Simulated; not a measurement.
# Band structure of WC

Qusongite (WC), hexagonal, space group P6̄m2 (No. 187), with a = 2.907 Å and c = 2.837 Å. These bands were taken from a PBE calculation by the program (a plane-wave cutoff of 420 eV and 18 × 18 × 14 k-points). Dots are the computed points. Zero is the Fermi level.

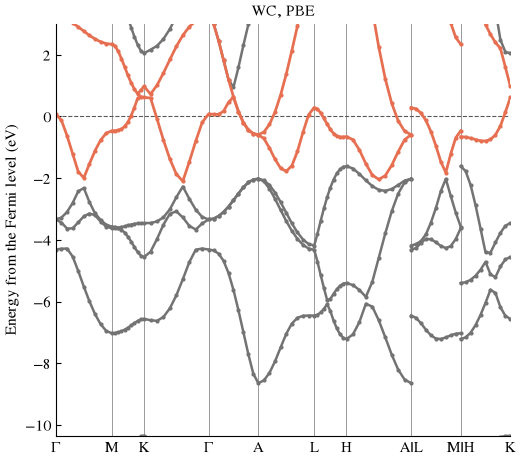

There is no gap: two bands pass through the Fermi level on the path. The lowest of them runs from −2.10 eV between Γ and K (about 40 % of the way from Γ) to 0.65 eV between K and M (about 10 % of the way from K). Another, higher up, runs from −0.59 eV at A to 4.96 eV between L and H (about 40 % of the way from L). No spin–orbit coupling is included, which for W changes the bands noticeably.

Measured cost: 12 s on 2 threads of Arm Neoverse V2, shared host (SCF, bands and DOS, PBE, WC, 2 atoms, k-mesh 18×18×14, cutoff 420 eV, dense mesh 24×24×22).
